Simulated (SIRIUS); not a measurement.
System: CsAuBr3, space group I4/mmm, 10 atoms in the primitive cell.

```cif
data_structure
_symmetry_space_group_name_H-M 'P 1'
_symmetry_Int_Tables_number 1
_cell_length_a 7.8784
_cell_length_b 7.8784
_cell_length_c 7.8784
_cell_angle_alpha 120.999
_cell_angle_beta 120.999
_cell_angle_gamma 88.279
_cell_volume 340.40
loop_
_atom_site_label
_atom_site_type_symbol
_atom_site_fract_x
_atom_site_fract_y
_atom_site_fract_z
_atom_site_occupancy
Au1 Au 0.50000 0.50000 0.00000 1
Au2 Au 0.00000 0.00000 0.00000 1
Cs1 Cs 0.25000 0.75000 0.50000 1
Cs2 Cs 0.75000 0.25000 0.50000 1
Br1 Br 0.28780 0.28780 0.00000 1
Br2 Br 0.71220 0.71220 0.00000 1
Br3 Br 0.77800 0.22200 0.00000 1
Br4 Br 0.77800 0.77800 0.55600 1
Br5 Br 0.22200 0.77800 0.00000 1
Br6 Br 0.22200 0.22200 0.44400 1
```

Method: LDA, all-electron FP-LAPW, no spin polarisation, no spin-orbit coupling, 3×3×3 k mesh (SIRIUS 7.12.0).

Predict the main features of the band structure. The path is Γ–X–Y–Σ–Γ–Z–Σ1–N–P–Y1–Z.

A semiconductor. The gap along this path is 0.86 eV, from the valence-band top between Σ and Γ to the conduction-band bottom between Σ and Γ; the smallest direct gap, between Σ and Γ, is only slightly larger at 0.89 eV. At N the lowest conduction band lies only 0.01 eV higher. At N the top valence band lies only 0.09 eV lower. The top valence band spans 0.7 eV and the lowest conduction band 1.0 eV. The direct gaps are 2.31 eV at Z, 2.16 eV at Γ and 2.31 eV at X.

Spin-orbit coupling is left out, which matters for Au and Br. LDA, GGA and most meta-GGA functionals understate gaps. In reduced coordinates of the cell that was run, X is (0, 0, 0.5), Y is (−0.235, 0.235, 0.5), Σ is (−0.368, 0.368, 0.368), Z is (0.5, 0.5, −0.5), Σ1 is (0.368, 0.632, −0.368), N is (0, 0.5, 0), P is (0.25, 0.25, 0.25) and Y1 is (0.5, 0.5, −0.235).

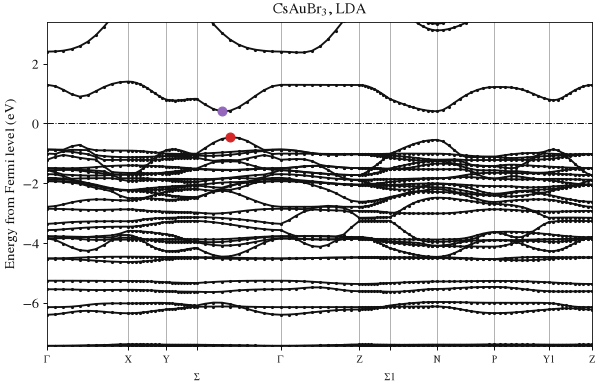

Band structure. Energies are counted from the Fermi level. The path runs straight from each named point to the next.

The LDA band structure behind this (10 atoms in its input) needed 77 min of wall time on 2 threads of Arm Neoverse V1. The host was shared, so the time is rough.
